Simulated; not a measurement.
**LaVSe₂O (amorphous cell): density, localisation and related maps**

Input file:

```
crystal:
  lattice:
    - [7.1572862438, 0.0, 0.0]
    - [0.0, 7.1572862438, 0.0]
    - [0.0, 0.0, 7.1572862438]
  atoms:
    - { symbol: La, position: [0.5983268962, 0.5317702595, 0.5660729394] }
    - { symbol: La, position: [0.7049472739, 0.2552401978, 0.0362790337] }
    - { symbol: La, position: [0.3224897448, 0.8585874788, 0.1664564881] }
    - { symbol: O, position: [0.518109317, 1.0353508487, 0.9619028258] }
    - { symbol: O, position: [0.3148907379, 0.6184165871, 0.3873018964] }
    - { symbol: O, position: [0.5109303698, 0.3600058836, 0.8069928278] }
    - { symbol: Se, position: [0.0309437298, 0.2871737301, 0.5688240042] }
    - { symbol: Se, position: [0.0987408276, 0.1370487702, -0.0069899266] }
    - { symbol: Se, position: [0.5170521458, 0.143927564, 0.4079789442] }
    - { symbol: Se, position: [0.8608442502, 0.6713834016, 0.8579248851] }
    - { symbol: Se, position: [0.9138969097, 0.8278788755, 0.3839390458] }
    - { symbol: Se, position: [0.3185016634, 0.7848260276, 0.7516030691] }
    - { symbol: V, position: [1.0166935986, 0.9355668026, 0.7002740809], spin: 1.27 }
    - { symbol: V, position: [0.1097486864, 0.6094644922, 0.5431114703], spin: 0.35 }
    - { symbol: V, position: [0.3639195696, 0.1406669234, 0.7537751898], spin: 1.56 }
basis:
  ecutwfc: 420
kpoints:
  mp_grid: { grid: [2, 2, 2] }
hamiltonian:
  xc: pbe
scf:
  occupations: { method: gaussian, width: 0.05 }
  lower_state_search: "off"
  n_extra_bands: 105
output:
  forces: true
  stress: true
  eigenvalues: true
  populations: true
  dos: { projected: true, de: 0.05 }
  bader: true
  write_density: true
  write_potential: true
  elf: true
  volumetric_format: npy
magnetization:
  spin_polarized: true
checkpoint:
  read: start.run
  write: ck
  compress: false
  write_wavefunctions: false
  write_every: 100000
```

Command:

```sh
dft run input.yaml --threads 8 --pin off --max-ram 14336MiB --backend cpu --events-out ev --progress --plain --runs-dir out
```

Not relaxed (largest force 0.6 eV/Å); spin-polarised.

Theory: DFT PBE, scalar-relativistic, plane waves, PAW.

In a PAW calculation such maps are meaningful between the atoms, not at the nuclei.

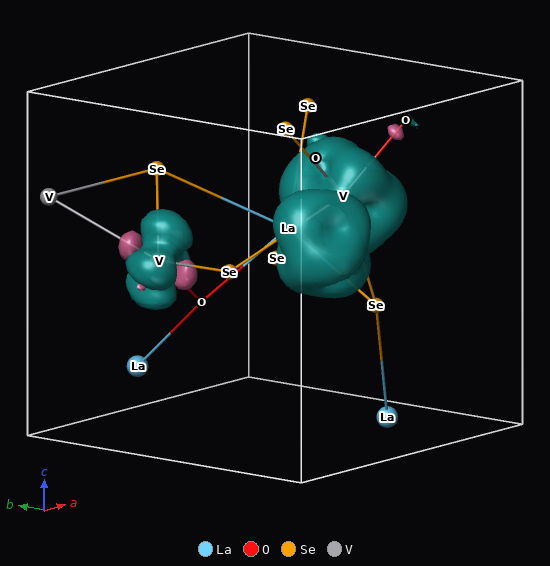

Figure 1. Isosurfaces of the spin density (up minus down) at +0.05 (teal) and −0.05 e/Å³ (pink), seen at an oblique angle. Sticks mark near contacts.

Q: Where is the spin, and how is it ordered?

A: The largest spin moments sit on V: +1.4 μB and +1.3 μB in one cell of 15 atoms, with smaller moments on other sites: V (up to +0.23 μB): parallel main moments (a ferromagnetic arrangement) in this solution. The cell of the calculation (15 atoms) carries 4.0 μB of net spin moment.

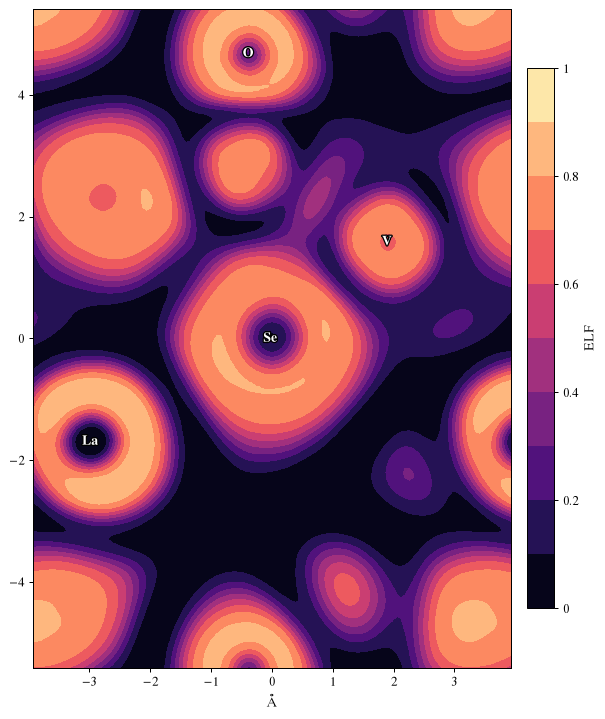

Figure 2. ELF on the (101) plane of the calculation cell.

Q: Interpret the plot.

A: The plane passes through La, O, Se and V nuclei. Atoms just off the plane (Se, 0.6 Å away and V, 0.3 Å away) can leave unmarked features too. The features right at La and V lie inside the PAW spheres, where the map follows smoothed inner orbitals and isn't to be read closely.

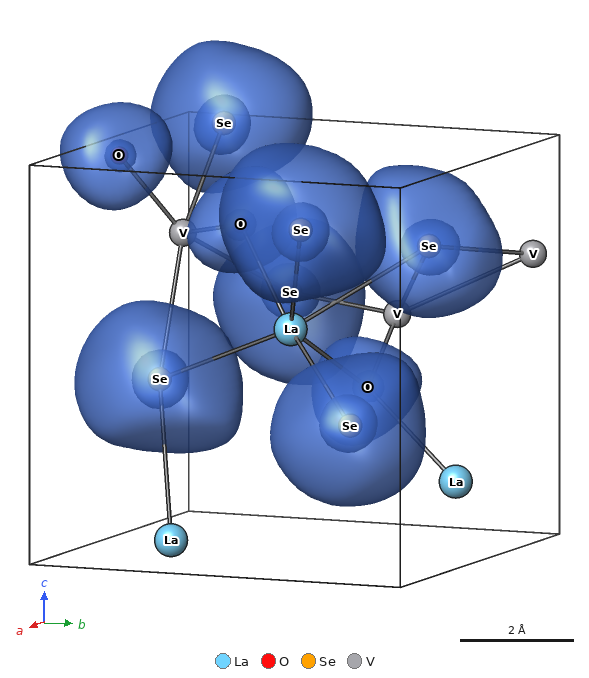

Figure 3. Isosurface of the ELF at 0.6 (blue), seen slightly off an axis. Core shells and regions of very low density are left out. Sticks mark near contacts.

Q: What do the ELF domains correspond to?

A: At this value the surface marks out three regions wrapped around O (the valence shell of each) and six regions wrapped around Se (the valence shell of each), counted in one cell of 15 atoms. Regions shared between cells count once. Profiles from the grid: V–O (1.84 Å): the ELF peaks at about 0.80 in the valence shell of O, 0.6 Å from its nucleus, and is about 0.25 at the midpoint; no localised pair shows between them. La–O (2.13 Å): the ELF peaks at about 0.80 in the valence shell of O, 0.6 Å from its nucleus, and drops to about 0.35 between the two atoms.

Q: Which way does charge flow, and how much by Bader's partition?

A: Electrons move from La and V towards O and Se. Bader charges: La +1.88, O −1.20, Se −1.12 to −0.92 and V +1.13 to +1.46 e.

Q: Does the calculation give a band gap?

A: It is metallic or semimetallic at this level of theory: no gap opens.

Time and hardware: the PBE single point behind this (15 atoms in its input) took 37 s of wall time on 8 threads of Arm Neoverse V2, with a peak memory of 2.6 GiB. The host was shared with other jobs. The program was a development build.
